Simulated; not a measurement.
This input was run:

```
crystal:
  lattice:
    - [0.0, 2.1070853429, 2.1070853429]
    - [2.1070853429, 0.0, 2.1070853429]
    - [2.1070853429, 2.1070853429, 0.0]
  atoms:
    - { symbol: Mg, position: [0.0, 0.0, 0.0] }
    - { symbol: O, position: [0.5, 0.5, 0.5] }
basis:
  ecutwfc: 420
kpoints:
  mp_grid: { grid: [10, 10, 10] }
hamiltonian:
  xc: pbesol
scf:
  occupations: { method: gaussian, width: 0.01 }
  n_extra_bands: 12
output:
  eigenvalues: true
  optics: { e_range: [0, 14], sigma: 0.1, nscf_kmesh: { grid: [16, 16, 16] } }
checkpoint:
  read: start.run
  write: ck
  compress: false
  write_wavefunctions: false
  write_every: 100000
```

Launched with:
```bash
dft run input.yaml --threads 1 --pin off --max-ram 3072MiB --backend cpu --events-out ev --progress --plain --runs-dir out
```

What does the optical spectrum look like?

The smallest direct gap is 4.62 eV; the absorption coefficient reaches a twentieth of its peak at about 5.2 eV. The most prominent peaks of the absorption coefficient lie at 11.2 eV (17), heights in 10⁵ cm⁻¹. All three diagonal components agree, so the response is isotropic. It doesn't absorb visible light: direct transitions start above 3.2 eV, in the ultraviolet.

Independent particles: no excitons or local fields.

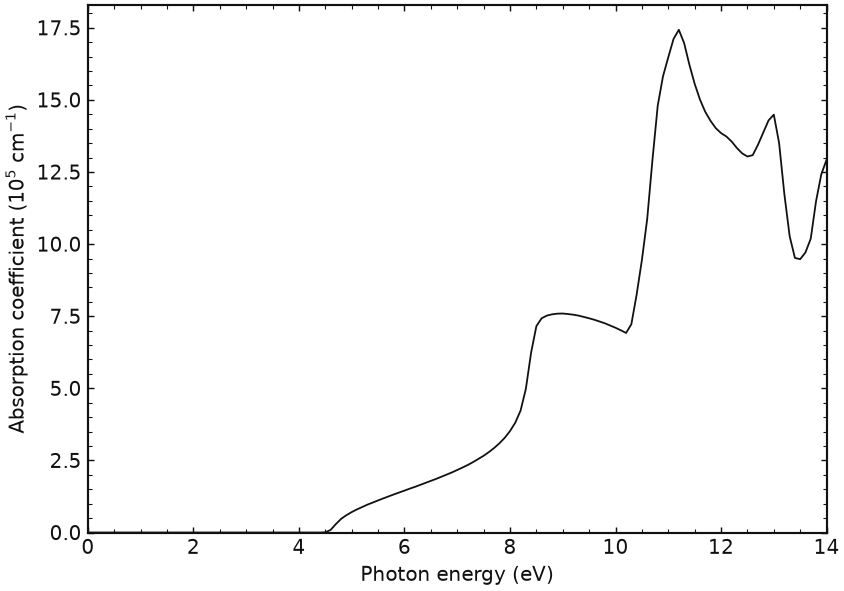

Optical absorption coefficient from interband transitions, 16×16×16 mesh, 0.1 eV broadening.

Cost: the PBEsol single point behind this (2 atoms in its input) needed 8 s (wall time) on one thread of Intel Xeon Platinum 8488C (Sapphire Rapids), with a peak memory of 0.7 GiB. The host was shared with other jobs. The program was a development build.
